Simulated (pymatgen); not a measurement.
# BaAlGeH seen with X-rays and with neutrons

BaAlGeH (space group P3m1, No. 156); a = 4.345 Å and c = 5.216 Å. Both patterns were computed from this one structure by kinematic theory, for Cu Kα radiation (1.5418 Å) and neutrons of 1.494 Å (nuclear scattering alone). The axis d doesn’t depend on the wavelength, so lines of the same planes stand at the same place.

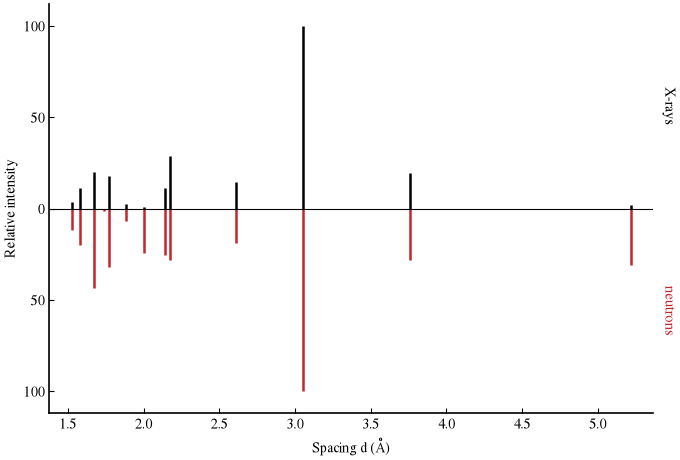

(011), at d = 3.052 Å, is the strongest line with both in the range shown. (001) goes from 2 % with X-rays to 31 % with neutrons. X-rays scatter from electrons, so Ba with 56 of them outweighs H with 1, and the atoms' scattering falls off towards small d. Neutrons scatter from nuclei, without such a fall-off, and with scattering lengths that have nothing to do with the number of electrons: 5.1 fm for Ba, 8.2 fm for Ge, 3.4 fm for Al and −3.7 fm for H. The negative sign of H means a phase opposite to that of the other nuclei. The X-ray pattern was computed with B factors of 1.0 to 1.9 Å², the neutron pattern with B factors of 1.0 to 1.9 Å². Both patterns are scaled to their strongest line in the range shown; lines under about 1 % are missing.

Measured cost of the runs behind these results (pymatgen, BaAlGeH), all on 1 thread of Arm Neoverse V1, shared host:

| run | wall time |
| --- | --- |
| X-ray powder pattern | 1.3 s |
| neutron powder pattern | 1.3 s |
